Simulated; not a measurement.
# Mg2BeSeO2: the cost of one run

Method: DFT PBE, scalar-relativistic, plane waves, PAW.

## Step 1: The system as given

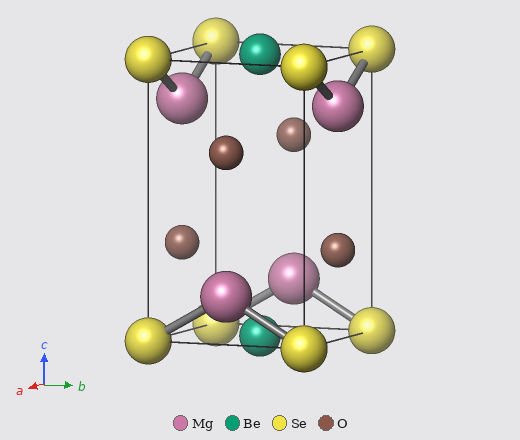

The starting structure, seen slightly off an axis (magnesium pink, beryllium teal, selenium yellow, oxygen brown). Atoms on the faces are drawn again on the opposite ones.

Structure file:

```
Mg Be Se O
1.0
     3.83869    0.00000    0.00000
     0.00000    3.83869    0.00000
     0.00000    0.00000    6.40669
Mg Be Se O
2 1 1 2
Direct
  0.50000 0.00000 0.82913
  0.00000 0.50000 0.17087
  0.50000 0.50000 0.00000
  0.00000 0.00000 0.00000
  0.50000 0.00000 0.31821
  0.00000 0.50000 0.68179
```

The cell is invented: species swapped into a database cell of Nd2FeSi2Ru (P-4m2, No. 115), with O on the Nd sites, Se on the Fe sites, Mg on the Si sites and Be on the Ru sites. Lengths come from tabulated atomic sizes and are only a guess.

## Step 2: The guess as it stands, on a coarse mesh

Contents of input.yaml:

```yaml
crystal:
  lattice:
    - [3.83868518, 0.0, 0.0]
    - [0.0, 3.83868518, 0.0]
    - [0.0, 0.0, 6.40668547]
  atoms:
    - { symbol: Mg, position: [0.5, 0.0, 0.82912898] }
    - { symbol: Mg, position: [0.0, 0.5, 0.17087102] }
    - { symbol: Be, position: [0.5, 0.5, 0.0] }
    - { symbol: Se, position: [0.0, 0.0, 0.0] }
    - { symbol: O, position: [0.5, 0.0, 0.31820899] }
    - { symbol: O, position: [0.0, 0.5, 0.68179101] }
basis:
  ecutwfc: 420
kpoints:
  mp_grid: { grid: [4, 4, 4] }
hamiltonian:
  xc: pbe
scf:
  occupations: { method: gaussian, width: 0.1 }
  lower_state_search: "off"
output:
  forces: true
  stress: true
  eigenvalues: true
```

Started as:

```bash
$ dft run input.yaml --threads 1 --pin off --max-ram 2560MiB --backend cpu --events-out ev --progress --plain --runs-dir out
```

Q: Estimate wall time and peak memory on 1 thread of AMD EPYC 7R43 (Zen 3), shared host.

About 6.2 s, with a peak of 0.38 GiB.
